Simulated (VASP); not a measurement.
# Bands of InSe along high-symmetry lines

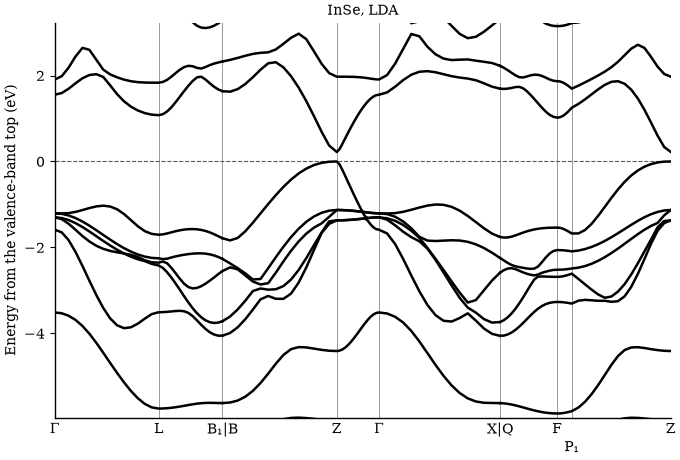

InSe (space group R3m, No. 160), with a = 4.000 Å and c = 25.320 Å. The plot shows bands computed with LDA in VASP (4 × 4 × 4 k-points). Zero is the top of the valence band.

Both band edges lie at Z on this path. The smallest gap on the path, 0.22 eV, is a vertical one to within 0.01 eV. Spin–orbit coupling is left out; with In in the crystal it would split and shift some of these bands, gaps included.

| point | highest filled (eV) | lowest empty (eV) | difference (eV) |
| --- | --- | --- | --- |
| Γ | −1.21 | 1.55 | 2.76 |
| L | −1.70 | 1.08 | 2.78 |
| B₁ | −1.79 | 1.64 | 3.42 |
| B | −1.79 | 1.64 | 3.42 |
| Z | 0.00 | 0.22 | 0.22 |
| X | −1.76 | 1.69 | 3.45 |
| Q | −1.76 | 1.69 | 3.45 |
| F | −1.54 | 1.02 | 2.56 |
| P₁ | −1.68 | 1.25 | 2.93 |

Run time: 2.1 min on 8 MPI ranks of Intel Xeon 6975P-C (Granite Rapids), shared host (VASP, SCF and bands, LDA, InSe, 4 atoms, k-mesh 4×4×4, cutoff 400 eV).
